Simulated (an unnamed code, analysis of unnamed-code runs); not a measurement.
# Charge state 0 of Mg_B in BP (F-43m)

Wanted: the geometry of Mg_B at charge 0 in BP (F-43m), and the states that it brings. We take a cell of 64 host atoms with 1 B taken out and 1 Mg put in.

Method: plane-wave PAW DFT, r2SCAN; relaxation and single points of a defect supercell, in the unnamed code.

### Step 1. The structure

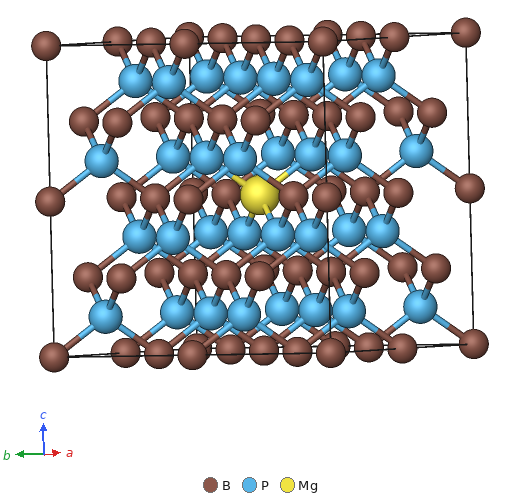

Start, viewed from a free direction; boron brown, phosphorus blue, magnesium yellow. Bonds to atoms that aren't drawn are left out. Some periodic images of atoms are drawn too.

The cell holds 64 atoms: 31 B, 32 P and 1 Mg. Cell: a = 9.073 Å, b = 9.073 Å, c = 9.073 Å, α = 90.0°, β = 90.0°, γ = 90.0°. It derives from BP (space group F-43m). Nearest the centre at fractional (0.500, 0.500, 0.500): Mg57 at 0.00 Å, P8 at 1.96 Å, P46 at 1.96 Å, P31 at 1.96 Å, P53 at 1.96 Å, B58 at 3.21 Å, B60 at 3.21 Å, B59 at 3.21 Å.

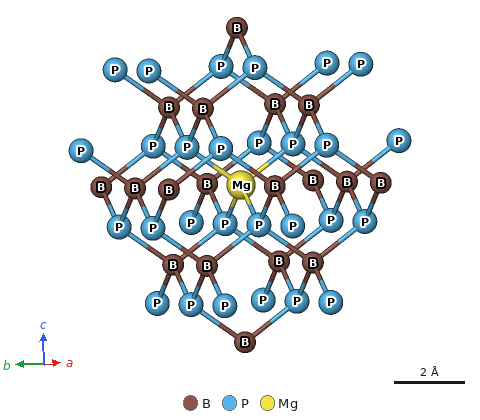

The atoms within 5 Å of the centre.

Screening for the image-charge correction: ε∞ = 9.30, ε0 = 9.45, computed on the host (DFPT, PBEsol, on the LDA cell), and a cell off the functional's own equilibrium shifts the ionic part.

The cell's shortest repeat is 9.1 Å.

The run is spin-polarised, with the moment locked to 1 μB.

### Step 2. Relaxing the atoms, r2SCAN

Random displacements of about 0.05 Å break the site symmetry at the start, so that the relaxation can reach a distorted minimum if there is one. Forces are taken at the zone centre alone. The electron count is odd, so at least one spin is unpaired; this run locks the moment at 1 μB.

Input file q0_M1.relax_smeared/input.yaml:

```yaml
crystal:
  lattice:
    - [9.07280782, 0.0, 0.0]
    - [0.0, 0.0, -9.07280782]
    - [0.0, 9.07280782, 0.0]
  atoms:
    - { symbol: B, position: [0.0, 0.0, 0.0] }
    - { symbol: B, position: [0.0, 0.25, 0.25] }
    - { symbol: B, position: [0.25, 0.0, 0.25] }
    - { symbol: B, position: [0.25, 0.25, 0.0] }
    - { symbol: P, position: [0.125, 0.125, 0.375] }
    - { symbol: P, position: [0.125, 0.375, 0.125] }
    - { symbol: P, position: [0.375, 0.125, 0.125] }
    - { symbol: P, position: [0.375, 0.375, 0.375] }
    - { symbol: B, position: [0.0, 0.0, 0.5] }
    - { symbol: B, position: [0.0, 0.25, 0.75] }
    - { symbol: B, position: [0.25, 0.0, 0.75] }
    - { symbol: B, position: [0.25, 0.25, 0.5] }
    - { symbol: P, position: [0.125, 0.125, 0.875] }
    - { symbol: P, position: [0.125, 0.375, 0.625] }
    - { symbol: P, position: [0.375, 0.125, 0.625] }
    - { symbol: P, position: [0.375, 0.375, 0.875] }
    - { symbol: B, position: [0.0, 0.5, 0.0] }
    - { symbol: B, position: [0.0, 0.75, 0.25] }
    - { symbol: B, position: [0.25, 0.5, 0.25] }
    - { symbol: B, position: [0.25, 0.75, 0.0] }
    - { symbol: P, position: [0.125, 0.625, 0.375] }
    - { symbol: P, position: [0.125, 0.875, 0.125] }
    - { symbol: P, position: [0.375, 0.625, 0.125] }
    - { symbol: P, position: [0.375, 0.875, 0.375] }
    - { symbol: B, position: [0.0, 0.5, 0.5] }
    - { symbol: B, position: [0.0, 0.75, 0.75] }
    - { symbol: B, position: [0.25, 0.5, 0.75] }
    - { symbol: B, position: [0.25, 0.75, 0.5] }
    - { symbol: P, position: [0.125, 0.625, 0.875] }
    - { symbol: P, position: [0.125, 0.875, 0.625] }
    - { symbol: P, position: [0.375, 0.625, 0.625] }
    - { symbol: P, position: [0.375, 0.875, 0.875] }
    - { symbol: B, position: [0.5, 0.0, 0.0] }
    - { symbol: B, position: [0.5, 0.25, 0.25] }
    - { symbol: B, position: [0.75, 0.0, 0.25] }
    - { symbol: B, position: [0.75, 0.25, 0.0] }
    - { symbol: P, position: [0.625, 0.125, 0.375] }
    - { symbol: P, position: [0.625, 0.375, 0.125] }
    - { symbol: P, position: [0.875, 0.125, 0.125] }
    - { symbol: P, position: [0.875, 0.375, 0.375] }
    - { symbol: B, position: [0.5, 0.0, 0.5] }
    - { symbol: B, position: [0.5, 0.25, 0.75] }
    - { symbol: B, position: [0.75, 0.0, 0.75] }
    - { symbol: B, position: [0.75, 0.25, 0.5] }
    - { symbol: P, position: [0.625, 0.125, 0.875] }
    - { symbol: P, position: [0.625, 0.375, 0.625] }
    - { symbol: P, position: [0.875, 0.125, 0.625] }
    - { symbol: P, position: [0.875, 0.375, 0.875] }
    - { symbol: B, position: [0.5, 0.5, 0.0] }
    - { symbol: B, position: [0.5, 0.75, 0.25] }
    - { symbol: B, position: [0.75, 0.5, 0.25] }
    - { symbol: B, position: [0.75, 0.75, 0.0] }
    - { symbol: P, position: [0.625, 0.625, 0.375] }
    - { symbol: P, position: [0.625, 0.875, 0.125] }
    - { symbol: P, position: [0.875, 0.625, 0.125] }
    - { symbol: P, position: [0.875, 0.875, 0.375] }
    - { symbol: Mg, position: [0.5, 0.5, 0.5] }
    - { symbol: B, position: [0.5, 0.75, 0.75] }
    - { symbol: B, position: [0.75, 0.5, 0.75] }
    - { symbol: B, position: [0.75, 0.75, 0.5] }
    - { symbol: P, position: [0.625, 0.625, 0.875] }
    - { symbol: P, position: [0.625, 0.875, 0.625] }
    - { symbol: P, position: [0.875, 0.625, 0.625] }
    - { symbol: P, position: [0.875, 0.875, 0.875] }
  host:
    repeats: [2, 2, 2]
    atoms:
      - { symbol: B, position: [0.0, 0.0, 0.0] }
      - { symbol: B, position: [0.0, 0.5, 0.5] }
      # ... 6 more atoms of the perfect host
basis:
  ecutwfc: 500
  xc_grid: 2
hamiltonian:
  xc: r2scan
kpoints:
  mp_grid: { grid: [1, 1, 1] }
magnetization:
  spin_polarized: true
  initial_magnetization: 1
  spin_locking: { lock_magnetization: hard }
scf:
  occupations: { method: fermi_dirac, width: 0.01 }
  max_iter: 60
output:
  forces: true
  charged_corrections:
    epsilon: 9.3
    static_epsilon: 9.45
    defect_position: [0.5, 0.5, 0.5]
relax:
  f_tol: 0.01
  max_steps: 80
  random_displacement: { amplitude: 0.05, seed: 5681 }
checkpoint:
  write: "../q0_M1.relax_smeared.run"
  compress: false
  write_wavefunctions: true
  write_every: 100000
```

Launch:

```console
> dft run input.yaml --threads 4 --pin off --max-ram 7536MiB --backend cpu --events-out ev --progress --plain --runs-dir out
```

Numbers of over 12 decimals in the logs are rounded to 6 here.

What it wrote:

```text
[... repeated set-up lines and file paths are left out, and long positions are rounded to six places ...]
Warning: This run holds its total moment fixed (magnetization.spin_locking.lock_magnetization: hard) and mixes its density by anderson or broyden (scf.mixing.algorithm, typed or taken by auto). [...]
Engine: dft, aarch64-unknown-linux-gnu
Pseudopotentials: kind: paw
Pseudopotential: B, paw, valence charge 3, recommended cutoff 500 eV (meta_gga), B.paw
Pseudopotential: P, paw, valence charge 5, recommended cutoff 500 eV (meta_gga), P.paw
Pseudopotential: Mg, paw, valence charge 10, recommended cutoff 500 eV (meta_gga), Mg.paw
Functional definition: r2SCAN
  parameter k0 = 0.174
  parameter k1 = 0.065
  parameter a1 = 4.9479
  exchange = r2scan_x(k0 = k0, k1 = k1, a1 = a1)
  correlation = r2scan_c
Crystal: 64 atoms, lattice volume = 746.836 Å³
Basis set: ecut = 500 eV, 18949 PW (Γ), exchange–correlation on 144×144×144 points (8 copies of the dense FFT grid, shifted against one another)
Bands: 196, of which v1, the nominal top of the filled ones, is band 132 counted from 1 (131 counted from 0)
Symmetry: 1 space group operations
k-points: 1
Non-local potential: B, projectors of the file, l = 0: 2, l = 1: 2, l = 2: 1
Non-local potential: P, projectors of the file, l = 0: 2, l = 1: 2, l = 2: 2
Non-local potential: Mg, projectors of the file, l = 0: 3, l = 1: 2, l = 2: 1
PAW form: soft (Blöchl's): semilocal exchange-correlation on the pseudo side does not see the compensation charge
PAW frozen core: B, regenerated for the run's functional (the file was generated under x = pbe(κ = 0.804, μ = 0.219515), c = pbe(β = 0.066725))
PAW frozen core: P, regenerated for the run's functional (the file was generated under x = pbe(κ = 0.804, μ = 0.219515), c = pbe(β = 0.066725))
PAW frozen core: Mg, regenerated for the run's functional (the file was generated under x = pbe(κ = 0.804, μ = 0.219515), c = pbe(β = 0.066725))
PAW one-centre angular grid: B, 302 points (default); XC on 160 Gauss nodes
PAW one-centre angular grid: P, 302 points (default); XC on 160 Gauss nodes
PAW one-centre angular grid: Mg, 302 points (default); XC on 224 Gauss nodes
Initial density: superposition of atomic densities (chi_scale 0.1, normalization cell, long waves kept (reshape's long-wave potential 0.18 eV rms))
Starting moments: Σ|m| = 1 μB on 64 of 64 sites
Initial wavefunctions: pseudopotential atomic-orbital guess
Functional: x = r2scan, c = r2scan; τ floored in thin density (d = 2e-4 eV/Å³)
SCF iter   1: F=—  HF=-31100.403296 eV  |F-HF|=—  |Δ(HF+E_count)|=         —  Δρ=4.44e-2 (↑4.44e-2 ↓4.35e-2)  dr2=6.62e1  dr2_τ=1.65e0  dr2_m=4.75e-3  M=1.000 μB ∫|m|=1.003 μB  β_m=1.20  ethr=3.10e-3  ⟨swp⟩=8.0  Hψ=2026  notcnv=0  defer=48
preconditioner: auto → Kerker (q_TF=auto, 2.293 Å⁻¹)  [metal: Δε(μ)=0.013 eV  Ē_g=11.532 eV  σ=0.010 eV  W_gap=0.32  n_scr=146 (ndim 8)  ℏωp=21.7 eV  f_vac=0.000  D(μ)=45.00/eV (n_scr^D=460)]
spin=Collinear: Kerker preconditioning applied to the charge; magnetization (m = ρ↑ − ρ↓) channel mixes plain (no charge-response kernel on spin).
SCF iter   2: F=—  HF=-31092.603212 eV  |F-HF|=—  |Δ(HF+E_count)|=    7.80e0  Δρ=3.23e-2 (↑3.23e-2 ↓3.21e-2)  dr2=3.67e1  dr2_τ=5.25e-2  dr2_m=8.33e-4  M=1.000 μB ∫|m|=1.129 μB  β_m=1.20  ethr=3.10e-3  ⟨swp⟩=3.0  Hψ=728  notcnv=0  defer=116  κ⁻¹=1.0e0(r=1)
SCF iter   3: F=—  HF=-31086.358142 eV  |F-HF|=—  |Δ(HF+E_count)|=    6.25e0  Δρ=1.02e-2 (↑9.99e-3 ↓1.02e-2)  dr2=4.03e0  dr2_τ=1.21e-2  dr2_m=1.55e-3  M=1.000 μB ∫|m|=1.320 μB  β_m=1.20  ethr=3.10e-3  ⟨swp⟩=5.0  Hψ=572  notcnv=0  defer=116  κ⁻¹=5.9e-2(r=2)
SCF iter   4: F=—  HF=-31086.188921 eV  |F-HF|=—  |Δ(HF+E_count)|=   1.69e-1  Δρ=5.25e-3 (↑5.25e-3 ↓5.22e-3)  dr2=9.05e-1  dr2_τ=5.05e-3  dr2_m=3.07e-4  M=1.000 μB ∫|m|=1.241 μB  β_m=1.20  ethr=1.53e-3  ⟨swp⟩=3.0  Hψ=676  notcnv=0  defer=116  κ⁻¹=8.2e-3(r=3)
SCF iter   5: F=—  HF=-31086.141081 eV  |F-HF|=—  |Δ(HF+E_count)|=   4.78e-2  Δρ=1.74e-3 (↑1.74e-3 ↓1.70e-3)  dr2=9.90e-2  dr2_τ=5.62e-4  dr2_m=3.92e-4  M=1.000 μB ∫|m|=1.136 μB  β_m=1.20  ethr=3.44e-4  ⟨swp⟩=4.0  Hψ=559  notcnv=0  defer=116  κ⁻¹=7.7e-4(r=4)
SCF iter   6: F=—  HF=-31086.151993 eV  |F-HF|=—  |Δ(HF+E_count)|=   1.09e-2  Δρ=1.04e-3 (↑1.04e-3 ↓1.01e-3)  dr2=1.73e-2  dr2_τ=3.98e-4  dr2_m=1.46e-4  M=1.000 μB ∫|m|=1.163 μB  β_m=1.20  ethr=3.76e-5  ⟨swp⟩=3.5  Hψ=507  notcnv=0  defer=116  κ⁻¹=1.2e-4(r=5)
SCF iter   7: F=—  HF=-31086.157631 eV  |F-HF|=—  |Δ(HF+E_count)|=   5.64e-3  Δρ=4.44e-4 (↑3.74e-4 ↓4.44e-4)  dr2=3.52e-3  dr2_τ=7.40e-5  dr2_m=1.18e-4  M=1.000 μB ∫|m|=1.164 μB  β_m=1.20  ethr=6.58e-6  ⟨swp⟩=4.0  Hψ=477  notcnv=0  defer=116  κ⁻¹=5.9e-5(r=6)
SCF iter   8: F=—  HF=-31086.158702 eV  |F-HF|=—  |Δ(HF+E_count)|=   1.07e-3  Δρ=3.34e-4 (↑2.20e-4 ↓3.34e-4)  dr2=2.44e-3  dr2_τ=2.25e-5  dr2_m=4.73e-5  M=1.000 μB ∫|m|=1.164 μB  β_m=1.20  ethr=1.34e-6  ⟨swp⟩=2.0  Hψ=479  notcnv=0  defer=116  κ⁻¹=6.2e-6(r=7)
SCF iter   9: F=—  HF=-31086.159044 eV  |F-HF|=—  |Δ(HF+E_count)|=   3.42e-4  Δρ=2.37e-4 (↑2.00e-4 ↓2.37e-4)  dr2=1.29e-3  dr2_τ=8.40e-6  dr2_m=7.01e-6  M=1.000 μB ∫|m|=1.168 μB  β_m=1.20  ethr=9.27e-7  ⟨swp⟩=2.5  Hψ=634  notcnv=0  defer=116  κ⁻¹=4.1e-6(r=8)
SCF iter  10: F=—  HF=-31086.158973 eV  |F-HF|=—  |Δ(HF+E_count)|=   7.08e-5  Δρ=1.82e-4 (↑7.21e-5 ↓1.82e-4)  dr2=3.87e-4  dr2_τ=4.73e-6  dr2_m=8.58e-5  M=1.000 μB ∫|m|=1.171 μB  β_m=1.20  ethr=4.90e-7  ⟨swp⟩=2.5  Hψ=540  notcnv=0  defer=116  κ⁻¹=1.4e-6(r=8)
SCF iter  11: F=—  HF=-31086.159152 eV  |F-HF|=—  |Δ(HF+E_count)|=   1.78e-4  Δρ=1.47e-4 (↑4.11e-5 ↓1.47e-4)  dr2=2.71e-4  dr2_τ=2.47e-6  dr2_m=4.49e-5  M=1.000 μB ∫|m|=1.169 μB  β_m=1.20  ethr=1.47e-7  ⟨swp⟩=2.0  Hψ=518  notcnv=0  defer=116  κ⁻¹=5.7e-6(r=8)
SCF iter  12: F=—  HF=-31086.159223 eV  |F-HF|=—  |Δ(HF+E_count)|=   7.16e-5  Δρ=8.55e-5 (↑3.06e-5 ↓8.55e-5)  dr2=1.02e-4  dr2_τ=7.98e-7  dr2_m=1.35e-5  M=1.000 μB ∫|m|=1.169 μB  β_m=1.20  ethr=1.03e-7  ⟨swp⟩=2.5  Hψ=539  notcnv=0  defer=116  κ⁻¹=5.8e-6(r=8)
SCF iter  13: F=—  HF=-31086.159244 eV  |F-HF|=—  |Δ(HF+E_count)|=   2.09e-5  Δρ=1.44e-5 (↑1.44e-5 ↓1.19e-5)  dr2=2.72e-6  dr2_τ=5.30e-8  dr2_m=4.94e-7  M=1.000 μB ∫|m|=1.169 μB  β_m=1.20  ethr=3.90e-8  ⟨swp⟩=2.5  Hψ=575  notcnv=0  defer=116  κ⁻¹=1.1e-5(r=8)
SCF iter  14: F=—  HF=-31086.159247 eV  |F-HF|=—  |Δ(HF+E_count)|=   2.51e-6  Δρ=7.43e-6 (↑6.47e-6 ↓7.43e-6)  dr2=1.02e-6  dr2_τ=2.43e-8  dr2_m=9.75e-8  M=1.000 μB ∫|m|=1.168 μB  β_m=1.20  ethr=9.51e-10  ⟨swp⟩=5.0  Hψ=1175  notcnv=0  κ⁻¹=4.1e-5(r=8)
[...]
relax step   2: F+E_penalty+E_count = -31091.51382547 eV  Δ(F+E_penalty+E_count) = -5.355e0 eV  max|allowed force component| = 2.317e0 eV/Å  Δτ_max = 0.1949 Å  (11 SCF iters, dr2 threshold 1.00e-4 eV, accepted)
relax step   3: F+E_penalty+E_count = -31092.82066841 eV  Δ(F+E_penalty+E_count) = -1.307e0 eV  max|allowed force component| = 5.321e-1 eV/Å  Δτ_max = 0.2000 Å  (10 SCF iters, dr2 threshold 1.00e-4 eV, accepted)
relax step   4: F+E_penalty+E_count = -31092.94101181 eV  Δ(F+E_penalty+E_count) = -1.203e-1 eV  max|allowed force component| = 2.950e-1 eV/Å  Δτ_max = 0.0902 Å  (11 SCF iters, dr2 threshold 1.77e-5 eV, accepted)
relax step   5: F+E_penalty+E_count = -31092.84528639 eV  Δ(F+E_penalty+E_count) = +9.573e-2 eV  max|allowed force component| = 7.084e-1 eV/Å  Δτ_max = 0.0714 Å  (9 SCF iters, dr2 threshold 5.44e-6 eV, rejected (line search))
relax step   6: F+E_penalty+E_count = -31092.97016317 eV  Δ(F+E_penalty+E_count) = -2.915e-2 eV  max|allowed force component| = 5.376e-2 eV/Å  Δτ_max = 0.0216 Å  (12 SCF iters, accepted)
relax step   7: F+E_penalty+E_count = -31092.97189590 eV  Δ(F+E_penalty+E_count) = -1.733e-3 eV  max|allowed force component| = 4.110e-2 eV/Å  Δτ_max = 0.0064 Å  (9 SCF iters, dr2 threshold 1.81e-7 eV, accepted)
relax step   8: F+E_penalty+E_count = -31092.97315554 eV  Δ(F+E_penalty+E_count) = -1.260e-3 eV  max|allowed force component| = 3.196e-2 eV/Å  Δτ_max = 0.0084 Å  (10 SCF iters, dr2 threshold 1.06e-7 eV, accepted)
relax step   9: F+E_penalty+E_count = -31092.97351594 eV  Δ(F+E_penalty+E_count) = -3.604e-4 eV  max|allowed force component| = 8.441e-3 eV/Å  Δτ_max = 0.0034 Å  (7 SCF iters, dr2 threshold 5.97e-7 eV, accepted)
iter 1 solved again at ethr=2.07e-11 eV; its pass at ethr=3.10e-3 eV (dr2=5.45e-8 eV) is discarded
SCF iter   1: F=—  HF=-31092.973516 eV  |F-HF|=—  |Δ(HF+E_count)|=         —  Δρ=1.52e-6 (↑1.52e-6 ↓1.51e-6)  dr2=5.44e-8  dr2_τ=4.86e-10  dr2_m=5.05e-10  M=1.000 μB ∫|m|=1.203 μB  β_m=1.20  ethr=2.07e-11  ⟨swp⟩=1.5  Hψ=1093  notcnv=0  defer=112
SCF iter   2: F=-31092.973516 eV  HF=-31092.973516 eV  |F-HF|=7.20e-9  |Δ(HF+E_count)|=   7.01e-9  Δρ=1.13e-6 (↑1.13e-6 ↓1.12e-6)  dr2=2.97e-8  dr2_τ=2.50e-10  dr2_m=5.49e-11  M=1.000 μB ∫|m|=1.203 μB  ethr=2.07e-11  ⟨swp⟩=2.0  Hψ=837  notcnv=0
SCF 10 converged in 2 iterations: F = -31092.973516 eV  dr2 = 2.97e-8
relax step  10: F+E_penalty+E_count = -31092.97351595 eV  Δ(F+E_penalty+E_count) = -6.843e-9 eV  max|allowed force component| = 8.441e-3 eV/Å  Δτ_max = 0.0000 Å  (2 SCF iters, accepted)
NSCF: frozen V_eff on 1 k-points
the band table was solved once a step of the walk had ended and its energy, with any forces and stress, was formed, with the checks that follow a solve (2204 applications of the Hamiltonian). They found nothing against the state; [...]
iter 1 solved again at ethr=1.13e-11 eV; its pass at ethr=3.10e-3 eV (dr2=2.97e-8 eV) is discarded
SCF iter   1: F=—  HF=-31092.973516 eV  |F-HF|=—  |Δ(HF+E_count)|=         —  Δρ=1.13e-6 (↑1.13e-6 ↓1.12e-6)  dr2=2.97e-8  dr2_τ=2.50e-10  dr2_m=5.53e-11  M=1.000 μB ∫|m|=1.203 μB  β_m=1.20  ethr=1.13e-11  ⟨swp⟩=1.0  Hψ=1092  notcnv=0
SCF iter   2: F=-31092.973516 eV  HF=-31092.973516 eV  |F-HF|=5.71e-9  |Δ(HF+E_count)|=   4.32e-9  Δρ=8.57e-7 (↑8.57e-7 ↓8.51e-7)  dr2=1.68e-8  dr2_τ=1.35e-10  dr2_m=1.36e-11  M=1.000 μB ∫|m|=1.203 μB  ethr=1.13e-11  ⟨swp⟩=3.0  Hψ=673  notcnv=0
SCF 11 converged in 2 iterations: F = -31092.973516 eV  dr2 = 1.68e-8
NSCF: frozen V_eff on 1 k-points
the band table was solved once a step of the walk had ended and its energy, with any forces and stress, was formed, with the checks that follow a solve (1458 applications of the Hamiltonian). They found nothing against the state; [...]
SCF converged after 2 iterations
Stability not checked: this state was not tested for a lower state beside it, because the mixer in use, unlike msr1, does not test its closes by its own steps (another_mixer; see scf.mixing.algorithm and scf.lower_state_search)
Magnetization: 1.0000 μB (132.0000 up, 131.0000 down)
Absolute magnetization: 1.2063 μB (∫|ρ↑−ρ↓|, with the PAW one-centre terms)
Spin contamination: 0.0022 ħ² per cell (⟨S²⟩ above its minimum at these occupations)
Per-site moments (μB) at R_I (Å): [(0.00803225, 0.810451), (0.00626786, 0.808400), (0.00627171, 0.808383), [... 61 left out ...]
Free energy (F): -31092.973516 eV
Harris-Foulkes:  -31092.973516 eV  (|F-HF|=5.71e-9)
Internal energy: -31092.973486 eV  (E = F + TS)
E sigma→0 (E₀):  -31092.973501 eV
Entropy (-TS):   -0.000030 eV (-0.000 meV/atom)
Fermi energy:    9.787060 (↑ 10.264540, ↓ 9.786706) eV
--- Per-component energies (eV) ---
  E_band       = 324.497009
  E_kinetic    = 3964.762457
  E_local      = -3873.281888  (includes V_loc(G=0)·N_el)
  E_nonlocal   = 1500.577794
  E_hartree    = 1212.904122
  E_xc         = -2923.016188
  E_vxc        = -3474.896247  (∫ρ·V_xc dr)
  E_paw        = -21202.884364  (= ΣΔE_a)
  E_vpaw       = -377.478468  (= ΣTr[D̂ρ^β])
  E_aug_tail   = -0.000034  (compensation charges beyond the density's cutoff)
  E_vtau       = 159.005108  (kinetic-family band-sum trace: ∫τ·v_τ [+ j·A + Jᵃ·Aᵃ] dr)
  E_ewald      = -9768.530524
  E_core_change = -3.504861  (= ΣΔE_core)
  E_smearing   = -0.000030  (= −TS)
  E_closure    = -0.000000  (closes the sum)
  Σ components = -31092.973516   (vs F -31092.973516, Δ=0.00e0)
--- Forces (eV/Å), atoms counted from 1 ---
  atom   1  B      0.00104106    -0.00207445    -0.00236088
  atom   2  B      0.00087393    -0.00227608    -0.00164120
  [... 5 atoms left out ...]
  atom   8  P     -0.00161731     0.00581680     0.00152106
  [... 3 atoms left out ...]
  atom  12  B      0.00241519    -0.00847374    -0.00132361
  [... 6 atoms left out ...]
  atom  19  B      0.00425675     0.00155380     0.00109997
  [... 7 atoms left out ...]
  atom  27  B      0.00183974     0.00001368    -0.00059065
  [... 3 atoms left out ...]
  atom  31  P     -0.00570679     0.00262331    -0.00182714
  [... 10 atoms left out ...]
  atom  42  B      0.00288908     0.00013548    -0.00262622
  [... 1 atom left out ...]
  atom  44  B      0.00005350    -0.00230246    -0.00135089
  [... 1 atom left out ...]
  atom  46  P     -0.00100416     0.00148441     0.00683613
  [... 6 atoms left out ...]
  atom  53  P     -0.00338785    -0.00097538     0.00295945
  [... 3 atoms left out ...]
  atom  57  Mg     0.00843128    -0.00231685    -0.00711652
  [... 7 atoms left out ...]
  max |Σ_I F_I| component: 1.48e-3 eV/Å
--- Band table (eV) ---
  k-point 0 ↑: bands = ["-67.6025", "-32.7539", "-32.7127", "-32.7126", [... 188 left out ...] "16.2937", "16.3513", "16.3516", "16.3911"]
  k-point 0 ↓: bands = ["-67.5952", "-32.7307", "-32.7067", "-32.7066", [... 188 left out ...] "16.3459", "16.3745", "16.3749", "16.4166"]
--- Relaxed structure (10 steps of the walk, 9 accepted, 0 SCFs on fresh bases) ---
  F+E_penalty+E_count = -31092.97351595 eV   max|allowed force component| = 8.441e-3 eV/Å
  atoms:
    - { symbol: B, position: [-0.000208, 0.000212, -0.000498] }
    - { symbol: B, position: [-0.000420, 0.250359, 0.249426] }
    [... 5 atoms left out ...]
    - { symbol: P, position: [0.355598, 0.356024, 0.353812] }
    [... 3 atoms left out ...]
    - { symbol: B, position: [0.244884, 0.245314, 0.499542] }
    [... 6 atoms left out ...]
    - { symbol: B, position: [0.244164, 0.499068, 0.244528] }
    [... 7 atoms left out ...]
    - { symbol: B, position: [0.244898, 0.500304, 0.754406] }
    [... 3 atoms left out ...]
    - { symbol: P, position: [0.355903, 0.645561, 0.643399] }
    [... 10 atoms left out ...]
    - { symbol: B, position: [0.499857, 0.245335, 0.754401] }
    [... 1 atom left out ...]
    - { symbol: B, position: [0.754708, 0.244679, 0.500740] }
    [... 1 atom left out ...]
    - { symbol: P, position: [0.645140, 0.356344, 0.643403] }
    [... 6 atoms left out ...]
    - { symbol: P, position: [0.647123, 0.647544, 0.352224] }
    [... 3 atoms left out ...]
    - { symbol: Mg, position: [0.499897, 0.500341, 0.498860] }
    [... 7 atoms left out ...]
```

It took 3.2 min on 4 threads of Arm Neoverse V1, shared host; peak memory 1.6 GiB; 13 min of CPU time.

[end of part 1 of 2]

[Logs are printed without paths, hosts, clocks, repeated set-up lines and the standing remarks that a program may print on its own settings, such as how far it seeks lower states.]

[Hosts, paths, dates, database ids (printed as entryN), source tags and the programs' standing remarks are cut or masked in the printed files.]

[A defect's name tells the site on which it was built; relaxed atoms can leave that site.]

[For some hosts the program warned that the k-mesh of the response run may be too coarse for force constants and the static dielectric constant; such warnings are not shown here.]
